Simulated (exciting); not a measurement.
CaCl2 (Hydrophilite), space group Pnnm, Ca K edge of atom 1, with 2 Cl at 2.70 Å and 4 Cl at 2.77 Å (distorted octahedral, site symmetry 2/m); the tensor is averaged over the atoms equivalent by symmetry. Method: exciting, all-electron LAPW+lo, LDA, exchange and screened direct term (singlet BSE), 2×2×4 shifted k points, 65 conduction bands, |G+q| up to 3 bohr⁻¹, full RPA screening with nempty = 105, Lorentzian half width 0.45 eV.

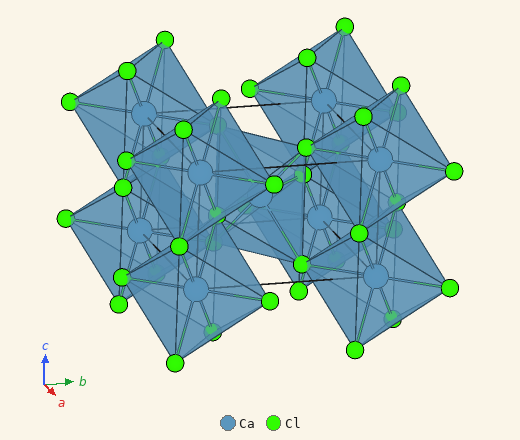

The structure (calcium blue, chlorine green). Some periodic images of atoms are drawn too.

```xyz
6
Lattice="6.2400 0.0000 0.0000 0.0000 6.4300 0.0000 0.0000 0.0000 4.2000" Properties=species:S:1:pos:R:3 pbc="T T T"
Ca    3.1200    3.2150    2.1000
Ca    0.0000    0.0000    0.0000
Cl    1.4040    5.3047    2.1000
Cl    4.8360    1.1252    2.1000
Cl    4.5240    4.3403    0.0000
Cl    1.7160    2.0897    0.0000
```

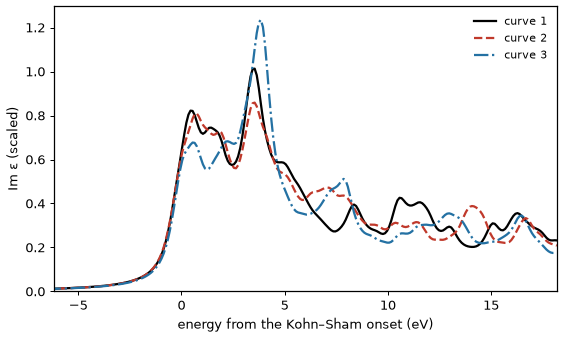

Energy from the Kohn–Sham onset, core level to the lowest empty state found on the meshes used; scaled to the maximum of the polarisation mean.

The database entry behind the starting cell differs from later determinations by our own check (axes up to 0.7 % off later determinations), so it need not match the best structure at ambient conditions.

The curves are the diagonal elements of Im ε for ε ∥ a, ∥ b and ∥ c. Which is which?

Curve 1: ε ∥ a, maxima 0.4 eV (0.82), 1.4 eV (0.74) and 3.5 eV (1.01); 6 lower ones aren't listed. Curve 2: ε ∥ b, maxima 0.7 eV (0.81), 1.8 eV (0.73) and 3.5 eV (0.86); 5 lower ones aren't listed. Curve 3: ε ∥ c, maxima 0.5 eV (0.68), 3.8 eV (1.24) and 7.9 eV (0.51); 2 lower ones aren't listed. A K edge probes the empty p states along ε, which follow the bonds' lengths and directions.

Measured cost of this study's runs, whether or not they are used above (exciting, LDA, LAPW, CaCl2, 6 atoms), all on 2 MPI ranks of Arm Neoverse N1, shared host:

| run | k-mesh | empty bands | runs | wall time |
| --- | --- | --- | --- | --- |
| SCF | 3×2×4 | – | 2 | 99 s to 1.7 min each |
| core-level BSE | 2×2×4 | 65 | 1 | 50 min |

Each time is that of one step. Some steps read the files of earlier runs, which need not all be listed here.

[Banner, clock and machine lines of the logs are left out without a mark of their own.]

[Logs are printed without paths, hosts, clocks, repeated set-up lines and the standing remarks that a program may print on its own settings, such as how far it seeks lower states.]

[Hosts, paths, dates, database ids (printed as entryN), source tags and the programs' standing remarks are cut or masked in the printed files.]
